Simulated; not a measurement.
**A series of single points on CaPb**

System: CaPb (Pmm2, 2 atoms in the cell).
Method: DFT PBE, scalar-relativistic, plane waves, PAW, no spin polarisation.

The 6 runs differ only in the geometry, by an even scaling of the cell at fixed fractional positions. The structure derives from a Materials Project entry.

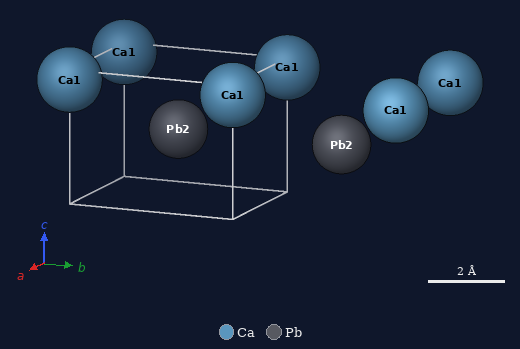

Figure 1. The structure of run 4 (spheres-only view of the cell of the calculation, set on other vectors, repeated 1 × 2 × 1, seen slightly off an axis; atoms are numbered from 1 in the order of the input).

**Input of run 4**
```yaml
crystal:
  lattice:
    - [3.630644314, 0.0, 0.0]
    - [0.0, 3.630644314, 0.0]
    - [0.0, 0.0, 4.6988313564]
  atoms:
    - { symbol: Ca, position: [-0.0713738603, 0.0, 0.0] }
    - { symbol: Pb, position: [0.513805606, 0.5, 0.5] }
basis:
  ecutwfc: 420
kpoints:
  mp_grid: { grid: [12, 12, 10] }
hamiltonian:
  xc: pbe
scf:
  occupations: { method: gaussian, width: 0.15 }
output:
  forces: true
  stress: true
  eigenvalues: true
```

Command:
```bash
dft run input.yaml --threads 1 --pin off --max-ram 2048MiB --backend cpu --events-out ev --progress --plain --runs-dir out
```

Lattice vectors (Å) and fractional positions of run 4:
```
   3.630644    0.000000    0.000000
   0.000000    3.630644    0.000000
   0.000000    0.000000    4.698831
Ca -0.071374  0.000000  0.000000
Pb  0.513806  0.500000  0.500000
```

Run 3 differs from it as follows:
```diff
-    - [3.630644314, 0.0, 0.0]
-    - [0.0, 3.630644314, 0.0]
-    - [0.0, 0.0, 4.6988313564]
+    - [3.5708717308, 0.0, 0.0]
+    - [0.0, 3.5708717308, 0.0]
+    - [0.0, 0.0, 4.6214728316]
```

**Results, with one run withheld**

| run | volume per atom (Å³) | free energy per atom, from the lowest run given (meV) | pressure (GPa) |
| --- | --- | --- | --- |
| 1 | 28.001 | 29.47 | 3.81 |
| 2 | 28.722 | 15.06 | 2.61 |
| 3 | 29.464 | ? | ? |
| 4 | 30.969 | 0.00 | −0.27 |
| 5 | 31.749 | 3.24 | −1.04 |
| 6 | 32.533 | 9.97 | −1.70 |

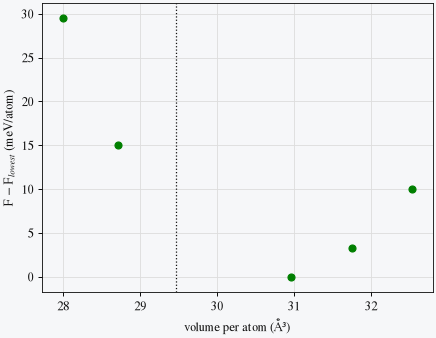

Figure 2. Free energy per atom of the runs given; the dotted line marks run 3.

What should run 3 give?

A cubic polynomial in V^(−2/3) (the Birch–Murnaghan form), fitted to the 5 runs given, misses them by under 0.01 meV per atom. With x = V^(−2/3) − 0.10287 Å⁻², it reads F = 0.35247 + 1263.1 x + 7.0103e+05 x² + 1.5553e+06 x³ (meV per atom). At run 3 it gives 5.52 meV per atom, and the run itself gives 5.52. The slope of the fit gives a pressure −dF/dV of 1.53 GPa there, and the run prints 1.53 GPa. The fit has its minimum at 30.712 Å³ per atom, where V d²F/dV² gives 33.6 GPa. Cell shape and fractional positions are held, so this is the stiffness under even scaling; the relaxed bulk modulus wasn't computed.

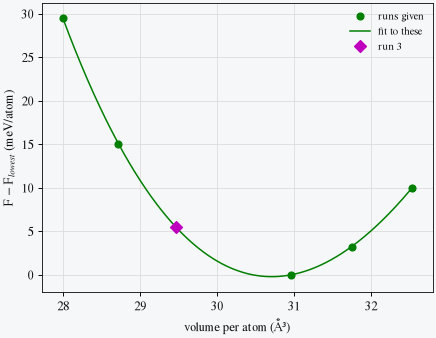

Figure 3. The fit and the withheld run.

**Output, shortened to warnings, some set-up lines, iterations and results (run 3)**
```
Basis set: ecut = 420 eV, 1171 PW (Γ), exchange–correlation on 48×48×64 points (8 copies of the dense FFT grid, shifted against one another)
Symmetry: 4 space group operations
k-points: 294 of 1440 (time reversal used)
Initial density: superposition of atomic densities (neutral atoms: chi_scale 0, normalization atom), corrected by the library's trained network
[...]
SCF iter   1: F=—  HF=-13724.249153 eV  |F-HF|=—  |Δ(HF+E_count)|=         —  Δρ=1.16e-3  dr2=1.09e-3  ethr=1.77e-3  ⟨swp⟩=7.4  Hψ=29694  notcnv=0
SCF iter   2: F=—  HF=-13724.249876 eV  |F-HF|=—  |Δ(HF+E_count)|=   7.23e-4  Δρ=7.32e-4  dr2=5.32e-4  ethr=4.52e-6  ⟨swp⟩=2.7  Hψ=10804  notcnv=0
SCF iter   3: F=—  HF=-13724.249891 eV  |F-HF|=—  |Δ(HF+E_count)|=   1.46e-5  Δρ=2.80e-4  dr2=1.10e-4  ethr=2.22e-6  ⟨swp⟩=2.0  Hψ=5215  notcnv=0
SCF iter   4: F=—  HF=-13724.249866 eV  |F-HF|=—  |Δ(HF+E_count)|=   2.48e-5  Δρ=6.41e-5  dr2=2.67e-6  ethr=4.57e-7  ⟨swp⟩=2.0  Hψ=5561  notcnv=0
SCF iter   5: F=—  HF=-13724.249846 eV  |F-HF|=—  |Δ(HF+E_count)|=   2.06e-5  Δρ=2.37e-5  dr2=3.22e-7  ethr=1.11e-8  ⟨swp⟩=2.1  Hψ=7822  notcnv=0
SCF iter   6: F=-13724.249846 eV  HF=-13724.249846 eV  |F-HF|=2.86e-9  |Δ(HF+E_count)|=   1.62e-7  Δρ=5.22e-6  dr2=2.03e-8  ethr=4.17e-10  ⟨swp⟩=6.0  Hψ=23083  notcnv=0
SCF 1 converged in 6 iterations: F = -13724.249846 eV  dr2 = 2.03e-8
SCF converged after 6 iterations
Free energy (F): -13724.249846 eV
Harris-Foulkes:  -13724.249846 eV  (|F-HF|=2.86e-9)
Internal energy: -13724.241838 eV  (E = F + TS)
E sigma→0 (E₀):  -13724.245842 eV
Entropy (-TS):   -0.008007 eV (-4.004 meV/atom)
Fermi energy:    9.501267 eV
--- Per-component energies (eV) ---
  E_band       = -179.899004
  E_kinetic    = 569.777631
  E_local      = -1783.922673  (includes V_loc(G=0)·N_el)
  E_nonlocal   = 413.078075
  E_hartree    = 664.501906
  E_xc         = -357.949644
  E_vxc        = -303.889921  (∫ρ·V_xc dr)
  E_paw        = -11266.607294  (= ΣΔE_a)
  E_vpaw       = -403.946343  (= ΣTr[D̂ρ^β])
  E_aug_tail   = 0.000043  (compensation charges beyond the density's cutoff)
  E_ewald      = -1963.119882
  E_smearing   = -0.008007  (= −TS)
  E_closure    = -0.000000  (closes the sum)
  Σ components = -13724.249846   (vs F -13724.249846, Δ=0.00e0)
--- Forces (eV/Å), atoms counted from 1 ---
  atom   1  Ca     0.51007897     0.00000000     0.00000000
  atom   2  Pb    -0.51005614     0.00000000     0.00000000
  max |Σ_I F_I| component: 2.28e-5 eV/Å
--- Stress (GPa, compression-positive) ---
        1.042934       0.000000       0.000000
        0.000000       1.378500       0.000000
        0.000000       0.000000       2.167162
  P = ⅓ Tr σ = 1.5295 GPa (15.295 kbar)
```

Notes: Spin–orbit coupling is left out, which matters for Pb.

Cost: 6 timed runs behind this (PBE single point; inputs of 2 atoms) took 17 to 22 s of wall time each (median 20 s), on one thread of Arm Neoverse V2. The hosts were shared, and the program was a development build.
